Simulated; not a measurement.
# HgF: geometry relaxation (part 1 of 2)

The run: geometry relaxation of HgF (I4/mmm, 4 atoms in the cell). Method and program: DFT r2SCAN, scalar-relativistic, plane waves, PAW, no spin polarisation.

The structure derives from an entry of the Crystallography Open Database. It belongs to a series of runs on one base structure; here: volume 18.680 Å³/atom.

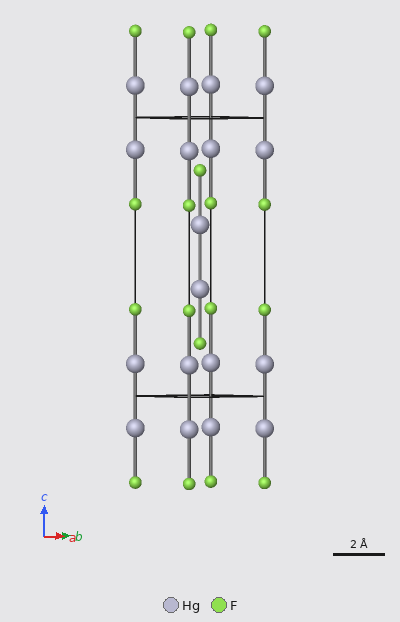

Fig. 1: The starting structure (ball-and-stick view of the cell 2 times as large as that of the calculation, set on its symmetry axes, seen at an oblique angle). An atom can appear more than once, as a periodic image.

## The input
```yaml
crystal:
  lattice:
    - [-1.8389758373, 1.8389758373, 5.5237523817]
    - [1.8389758373, -1.8389758373, 5.5237523817]
    - [1.8389758373, 1.8389758373, -5.5237523817]
  atoms:
    - { symbol: Hg, position: [0.1153951045, 0.1153951045, 0.0] }
    - { symbol: Hg, position: [0.8846048955, 0.8846048955, 0.0] }
    - { symbol: F, position: [0.3109391012, 0.3109391012, 0.0] }
    - { symbol: F, position: [0.6890608988, 0.6890608988, 0.0] }
basis:
  ecutwfc: 500
  ecutrho_ratio: 4
kpoints:
  mp_grid: { grid: [10, 10, 10] }
hamiltonian:
  xc: r2scan
scf:
  occupations: { method: gaussian, width: 0.05 }
output:
  forces: true
  stress: true
  eigenvalues: true
relax:
  f_tol: 0.01
  max_steps: 40
  cell: { stress_tol: 0.1, fix: [volume] }
```

Launch command:
```bash
dft run input.yaml --threads 4 --pin off --max-ram 8192MiB --backend cpu --events-out ev --progress --plain --runs-dir out
```

## Log
```
basis.fft_grid_basis auto: the FFT boxes are laid along the combinations [[1, 0, 1], [0, 1, 1], [0, 0, 1]] of the cell's own vectors, 3.678, 3.678 and 6.105 Å long. The dense box has 27×27×45 points. Along the cell's own vectors, as sized, it would have 45×45×45, 2.78 times as many. Of the 16 symmetry operations that the crystal satisfies within crystal.symmetry.tolerance (time reversal apart; of a slab, those that keep its plane) the dense box along the cell's own vectors carries 16, and the one as laid loses 12 of those. basis.fft_grid_basis: typed keeps the cell's own vectors: state it where this run's energies or levels are differenced outside the engine with another run's, or held beside a run that keeps those vectors.
Engine: dft, aarch64-unknown-linux-gnu
Pseudopotentials: kind: paw
Pseudopotential: Hg, paw, valence charge 20, recommended cutoff 500 eV (meta_gga), Hg.paw
Pseudopotential: F, paw, valence charge 7, recommended cutoff 500 eV (meta_gga), F.paw
Functional definition: r2SCAN
  parameter k0 = 0.174
  parameter k1 = 0.065
  parameter a1 = 4.9479
  exchange = r2scan_x(k0 = k0, k1 = k1, a1 = a1)
  correlation = r2scan_c
Crystal: 4 atoms, lattice volume = 74.722 Å³
Basis set: ecut = 500 eV, 1873 PW (Γ), FFT grids on a1+a3, a2+a3, a3, exchange–correlation on 108×108×180 points (64 copies of the dense FFT grid, shifted against one another)
Bands: 33, of which v1, the nominal top of the filled ones, is band 27 counted from 1 (26 counted from 0)
Symmetry: 16 space group operations
Space group: I4/mmm (ITA 139), of the structure as read, at distance tolerance 4.2e-5 Å
k-points: 102 of 1000
Non-local potential: Hg, projectors of the file, l = 0: 3, l = 1: 2, l = 2: 2, l = 3: 1
Non-local potential: F, projectors of the file, l = 0: 2, l = 1: 2, l = 2: 1
PAW form: soft (Blöchl's): semilocal exchange-correlation on the pseudo side does not see the compensation charge
PAW frozen core: Hg, regenerated for the run's functional (the file was generated under x = pbe(κ = 0.804, μ = 0.2195149727645171), c = pbe(β = 0.06672455060314922))
PAW frozen core: F, regenerated for the run's functional (the file was generated under x = pbe(κ = 0.804, μ = 0.2195149727645171), c = pbe(β = 0.06672455060314922))
PAW one-centre angular grid: Hg, 590 points (default); XC on 160 Gauss nodes
PAW one-centre angular grid: F, 302 points (default); XC on 160 Gauss nodes
Initial density: superposition of atomic densities (neutral atoms: chi_scale 0, normalization atom), corrected by the library's trained network
Initial wavefunctions: pseudopotential atomic-orbital guess
Functional: x = r2scan, c = r2scan; τ floored in thin density (d = 2e-4 eV/Å³)
SCF iter   1: F=—  HF=-29274.759901 eV  |F-HF|=—  |Δ(HF+E_count)|=         —  Δρ=9.38e-3  dr2=4.83e-2  dr2_τ=9.76e-2  ethr=1.77e-3  ⟨swp⟩=6.0  Hψ=13277  notcnv=0  defer=13
preconditioner: auto → Resta (q_TF=auto, 2.585 Å⁻¹)  ε∞=4.5  [insulator: Δε(μ)=1.742 eV  Ē_g=14.197 eV  σ=0.050 eV  W_gap=1.00  n_scr=24 (ndim 8)  ℏωp=26.5 eV  f_vac=0.114  D(μ)=0.00/eV (n_scr^D=0)  ε∞_Penn≈4.5]
SCF iter   2: F=—  HF=-29274.781073 eV  |F-HF|=—  |Δ(HF+E_count)|=   2.12e-2  Δρ=4.58e-3  dr2=6.94e-3  dr2_τ=1.84e-3  ethr=8.95e-5  ⟨swp⟩=2.0  Hψ=6588  notcnv=0  defer=144
SCF iter   3: F=—  HF=-29274.781136 eV  |F-HF|=—  |Δ(HF+E_count)|=   6.26e-5  Δρ=1.63e-3  dr2=1.36e-3  dr2_τ=1.76e-4  ethr=1.29e-5  ⟨swp⟩=2.1  Hψ=5122  notcnv=0  defer=144
SCF iter   4: F=—  HF=-29274.781038 eV  |F-HF|=—  |Δ(HF+E_count)|=   9.75e-5  Δρ=3.57e-4  dr2=5.47e-5  dr2_τ=1.29e-5  ethr=2.52e-6  ⟨swp⟩=2.5  Hψ=4698  notcnv=0  defer=144
SCF iter   5: F=—  HF=-29274.781059 eV  |F-HF|=—  |Δ(HF+E_count)|=   2.01e-5  Δρ=9.64e-5  dr2=7.39e-6  dr2_τ=8.84e-7  ethr=1.01e-7  ⟨swp⟩=2.7  Hψ=4991  notcnv=0  defer=144
SCF iter   6: F=—  HF=-29274.781061 eV  |F-HF|=—  |Δ(HF+E_count)|=   2.13e-6  Δρ=1.98e-5  dr2=4.77e-7  dr2_τ=4.90e-8  ethr=1.37e-8  ⟨swp⟩=2.0  Hψ=5156  notcnv=0  defer=144
SCF iter   7: F=-29274.781061 eV  HF=-29274.781061 eV  |F-HF|=1.55e-8  |Δ(HF+E_count)|=   5.06e-8  Δρ=5.54e-6  dr2=3.00e-8  dr2_τ=2.52e-9  ethr=1.85e-10  ⟨swp⟩=9.0  Hψ=13860  notcnv=0
SCF 1 converged in 7 iterations: F = -29274.781061 eV  dr2 = 3.00e-8
  greatest PAW one-centre occupation: 1.001 electrons in one spin orbital (limit 2), on the Hg atom at site 1 (counted from 0), in its partial waves of l = 0
relax step   1: F+E_penalty+E_count = -29274.78106081 eV  Δ(F+E_penalty+E_count) = +0.000e0 eV  max|allowed force component| = 9.145e-2 eV/Å  Δτ_max = 0.0000 Å  P = -1.076 GPa  Ω = 74.722 Å³  fix = [volume]  reactions: volume -1.076 GPa  (7 SCF iters, dr2 threshold 1.00e-7 eV, accepted)
Basis set: ecut = 500 eV, 1889 PW (Γ), FFT grids on a1+a3, a2+a3, a3, exchange–correlation on 108×108×180 points (64 copies of the dense FFT grid, shifted against one another)
Initial density: handed on by an earlier stage of this run
Initial wavefunctions: those handed on with the density
iter 1 solved again at ethr=1.31e-6 eV; its pass at ethr=3.10e-3 eV (dr2=7.09e-4 eV) is discarded
SCF iter   1: F=—  HF=-29274.777195 eV  |F-HF|=—  |Δ(HF+E_count)|=         —  Δρ=1.39e-3  dr2=7.12e-4  dr2_τ=1.23e-2  ethr=1.31e-6  ⟨swp⟩=1.9  Hψ=17933  notcnv=0
preconditioner: auto → Resta (q_TF=auto, 2.585 Å⁻¹)  ε∞=4.5  [insulator: Δε(μ)=1.875 eV  Ē_g=14.126 eV  σ=0.050 eV  W_gap=1.00  n_scr=24 (ndim 8)  ℏωp=26.5 eV  f_vac=0.115  D(μ)=0.00/eV (n_scr^D=0)  ε∞_Penn≈4.5]
SCF iter   2: F=—  HF=-29274.783444 eV  |F-HF|=—  |Δ(HF+E_count)|=   6.25e-3  Δρ=6.45e-4  dr2=1.05e-4  dr2_τ=2.63e-5  ethr=1.31e-6  ⟨swp⟩=2.0  Hψ=6528  notcnv=0
SCF iter   3: F=—  HF=-29274.783484 eV  |F-HF|=—  |Δ(HF+E_count)|=   3.93e-5  Δρ=2.43e-4  dr2=1.97e-5  dr2_τ=4.14e-6  ethr=1.95e-7  ⟨swp⟩=2.0  Hψ=5264  notcnv=0
SCF iter   4: F=—  HF=-29274.783486 eV  |F-HF|=—  |Δ(HF+E_count)|=   2.03e-6  Δρ=6.55e-5  dr2=3.11e-6  dr2_τ=3.05e-7  ethr=3.65e-8  ⟨swp⟩=2.1  Hψ=4479  notcnv=0
SCF iter   5: F=—  HF=-29274.783486 eV  |F-HF|=—  |Δ(HF+E_count)|=   1.11e-7  Δρ=2.26e-5  dr2=5.38e-7  dr2_τ=3.12e-8  ethr=5.75e-9  ⟨swp⟩=2.0  Hψ=5220  notcnv=0
SCF iter   6: F=-29274.783486 eV  HF=-29274.783486 eV  |F-HF|=8.97e-9  |Δ(HF+E_count)|=   7.14e-8  Δρ=8.54e-6  dr2=6.60e-8  dr2_τ=4.74e-9  ethr=7.41e-10  ⟨swp⟩=4.9  Hψ=11841  notcnv=0
SCF 2 converged in 6 iterations: F = -29274.783486 eV  dr2 = 6.60e-8
relax step   2: F+E_penalty+E_count = -29274.78348596 eV  Δ(F+E_penalty+E_count) = -2.425e-3 eV  max|allowed force component| = 1.245e-1 eV/Å  Δτ_max = 0.0070 Å  P = -0.566 GPa  Ω = 74.722 Å³  energy of the carried Pulay correction = -2.201e-17 eV  fix = [volume]  reactions: volume -0.566 GPa  (6 SCF iters, dr2 threshold 4.00e-7 eV, accepted)
Basis set: ecut = 500 eV, 1887 PW (Γ), FFT grids on a1+a3, a2+a3, a3, exchange–correlation on 108×108×180 points (64 copies of the dense FFT grid, shifted against one another)
iter 1 solved again at ethr=2.63e-6 eV; its pass at ethr=3.10e-3 eV (dr2=1.42e-3 eV) is discarded
SCF iter   1: F=—  HF=-29274.777559 eV  |F-HF|=—  |Δ(HF+E_count)|=         —  Δρ=2.25e-3  dr2=1.30e-3  dr2_τ=2.00e-2  ethr=2.63e-6  ⟨swp⟩=2.1  Hψ=14812  notcnv=0
preconditioner: auto → Resta (q_TF=auto, 2.585 Å⁻¹)  ε∞=4.5  [insulator: Δε(μ)=1.940 eV  Ē_g=14.140 eV  σ=0.050 eV  W_gap=1.00  n_scr=24 (ndim 8)  ℏωp=26.5 eV  f_vac=0.118  D(μ)=0.00/eV (n_scr^D=0)  ε∞_Penn≈4.5]
SCF iter   2: F=—  HF=-29274.783943 eV  |F-HF|=—  |Δ(HF+E_count)|=   6.38e-3  Δρ=9.44e-4  dr2=2.94e-4  dr2_τ=4.64e-5  ethr=2.40e-6  ⟨swp⟩=2.0  Hψ=5916  notcnv=0
SCF iter   3: F=—  HF=-29274.783896 eV  |F-HF|=—  |Δ(HF+E_count)|=   4.62e-5  Δρ=2.40e-4  dr2=2.57e-5  dr2_τ=4.78e-6  ethr=5.45e-7  ⟨swp⟩=2.2  Hψ=4901  notcnv=0
SCF iter   4: F=—  HF=-29274.783895 eV  |F-HF|=—  |Δ(HF+E_count)|=   1.46e-6  Δρ=7.40e-5  dr2=2.94e-6  dr2_τ=3.33e-7  ethr=4.77e-8  ⟨swp⟩=2.0  Hψ=4970  notcnv=0
SCF iter   5: F=—  HF=-29274.783895 eV  |F-HF|=—  |Δ(HF+E_count)|=   1.26e-8  Δρ=3.82e-5  dr2=8.62e-7  dr2_τ=8.87e-8  ethr=7.41e-10  ⟨swp⟩=6.3  Hψ=13835  notcnv=0
SCF iter   6: F=-29274.783895 eV  HF=-29274.783895 eV  |F-HF|=5.68e-9  |Δ(HF+E_count)|=   7.98e-8  Δρ=8.48e-6  dr2=4.98e-8  dr2_τ=4.59e-9  ethr=7.41e-10  ⟨swp⟩=5.0  Hψ=13056  notcnv=0
SCF 3 converged in 6 iterations: F = -29274.783895 eV  dr2 = 4.98e-8
relax step   3: F+E_penalty+E_count = -29274.78389488 eV  Δ(F+E_penalty+E_count) = -4.089e-4 eV  max|allowed force component| = 9.388e-2 eV/Å  Δτ_max = 0.0098 Å  P = -0.219 GPa  Ω = 74.722 Å³  energy of the carried Pulay correction = -2.934e-17 eV  fix = [volume]  reactions: volume -0.219 GPa  (6 SCF iters, dr2 threshold 4.00e-7 eV, accepted)
iter 1 solved again at ethr=4.00e-7 eV; its pass at ethr=3.10e-3 eV (dr2=2.16e-4 eV) is discarded
SCF iter   1: F=—  HF=-29274.783200 eV  |F-HF|=—  |Δ(HF+E_count)|=         —  Δρ=8.70e-4  dr2=1.98e-4  dr2_τ=3.42e-3  ethr=4.00e-7  ⟨swp⟩=2.0  Hψ=14475  notcnv=0
preconditioner: auto → Resta (q_TF=auto, 2.585 Å⁻¹)  ε∞=4.5  [insulator: Δε(μ)=1.927 eV  Ē_g=14.138 eV  σ=0.050 eV  W_gap=1.00  n_scr=24 (ndim 8)  ℏωp=26.5 eV  f_vac=0.117  D(μ)=0.00/eV (n_scr^D=0)  ε∞_Penn≈4.5]
SCF iter   2: F=—  HF=-29274.784296 eV  |F-HF|=—  |Δ(HF+E_count)|=   1.10e-3  Δρ=3.74e-4  dr2=4.37e-5  dr2_τ=8.06e-6  ethr=3.66e-7  ⟨swp⟩=2.0  Hψ=5304  notcnv=0
SCF iter   3: F=—  HF=-29274.784290 eV  |F-HF|=—  |Δ(HF+E_count)|=   6.57e-6  Δρ=1.07e-4  dr2=5.27e-6  dr2_τ=8.99e-7  ethr=8.09e-8  ⟨swp⟩=2.3  Hψ=4918  notcnv=0
SCF iter   4: F=—  HF=-29274.784289 eV  |F-HF|=—  |Δ(HF+E_count)|=   2.08e-7  Δρ=4.79e-5  dr2=1.03e-6  dr2_τ=1.32e-7  ethr=9.75e-9  ⟨swp⟩=2.0  Hψ=5260  notcnv=0
SCF iter   5: F=-29274.784289 eV  HF=-29274.784289 eV  |F-HF|=4.37e-9  |Δ(HF+E_count)|=   1.52e-7  Δρ=1.29e-5  dr2=1.12e-7  dr2_τ=1.11e-8  ethr=7.41e-10  ⟨swp⟩=5.1  Hψ=12854  notcnv=0
SCF 4 converged in 5 iterations: F = -29274.784289 eV  dr2 = 1.12e-7
relax step   4: F+E_penalty+E_count = -29274.78428931 eV  Δ(F+E_penalty+E_count) = -3.944e-4 eV  max|allowed force component| = 3.188e-3 eV/Å  Δτ_max = 0.0035 Å  P = -0.366 GPa  Ω = 74.722 Å³  fix = [volume]  reactions: volume -0.366 GPa  (5 SCF iters, dr2 threshold 4.00e-7 eV, accepted)
Initial wavefunctions: pseudopotential atomic-orbital guess (no wavefunctions were taken with the density)
iter 1 solved again at ethr=1.86e-7 eV; its pass at ethr=3.10e-3 eV (dr2=1.00e-4 eV) is discarded
SCF iter   1: F=—  HF=-29274.784136 eV  |F-HF|=—  |Δ(HF+E_count)|=         —  Δρ=1.32e-4  dr2=4.10e-7  dr2_τ=6.75e-7  ethr=1.86e-7  ⟨swp⟩=3.0  Hψ=21992  notcnv=0
preconditioner: auto → Resta (q_TF=auto, 2.585 Å⁻¹)  ε∞=4.5  [insulator: Δε(μ)=1.925 eV  Ē_g=14.136 eV  σ=0.050 eV  W_gap=1.00  n_scr=24 (ndim 8)  ℏωp=26.5 eV  f_vac=0.117  D(μ)=0.00/eV (n_scr^D=0)  ε∞_Penn≈4.5]
SCF iter   2: F=—  HF=-29274.784203 eV  |F-HF|=—  |Δ(HF+E_count)|=   6.70e-5  Δρ=6.70e-5  dr2=1.28e-7  dr2_τ=1.96e-6  ethr=7.59e-10  ⟨swp⟩=2.0  Hψ=5304  notcnv=0
SCF iter   3: F=—  HF=-29274.784202 eV  |F-HF|=—  |Δ(HF+E_count)|=   7.67e-7  Δρ=8.05e-6  dr2=3.24e-8  dr2_τ=5.99e-9  ethr=2.36e-10  ⟨swp⟩=2.0  Hψ=5304  notcnv=0
SCF iter   4: F=—  HF=-29274.784202 eV  |F-HF|=—  |Δ(HF+E_count)|=  5.42e-10  Δρ=3.03e-6  dr2=3.51e-9  dr2_τ=2.92e-9  ethr=6.00e-11  ⟨swp⟩=2.0  Hψ=5297  notcnv=0
SCF iter   5: F=—  HF=-29274.784202 eV  |F-HF|=—  |Δ(HF+E_count)|=   4.08e-9  Δρ=6.36e-7  dr2=1.96e-10  dr2_τ=6.36e-11  ethr=6.50e-12  ⟨swp⟩=2.0  Hψ=5100  notcnv=0
SCF iter   6: F=-29274.784202 eV  HF=-29274.784202 eV  |F-HF|=3.64e-12  |Δ(HF+E_count)|=  5.82e-11  Δρ=2.07e-7  dr2=2.13e-11  dr2_τ=3.95e-12  ethr=1.00e-12  ⟨swp⟩=4.1  Hψ=10903  notcnv=0
SCF 5 converged in 6 iterations: F = -29274.784202 eV  dr2 = 2.13e-11
relax step   5: F+E_penalty+E_count = -29274.78420185 eV  Δ(F+E_penalty+E_count) = +8.747e-5 eV  max|allowed force component| = 3.114e-3 eV/Å  Δτ_max = 0.0000 Å  P = -0.366 GPa  Ω = 74.722 Å³  fix = [volume]  reactions: volume -0.366 GPa  stress off target by 1.06e-2 GPa on what of the cell is left free  SCF on the basis re-selected at this cell (its energy is not comparable with the rows above)  (6 SCF iters)
```

Time and hardware: the r2SCAN fixed-volume relaxation behind this (4 atoms in its input) took 38 s of wall time on 4 threads of Arm Neoverse V2, with a peak memory of 0.68 GiB. The host was shared, so the time is rough. The program was a development build.
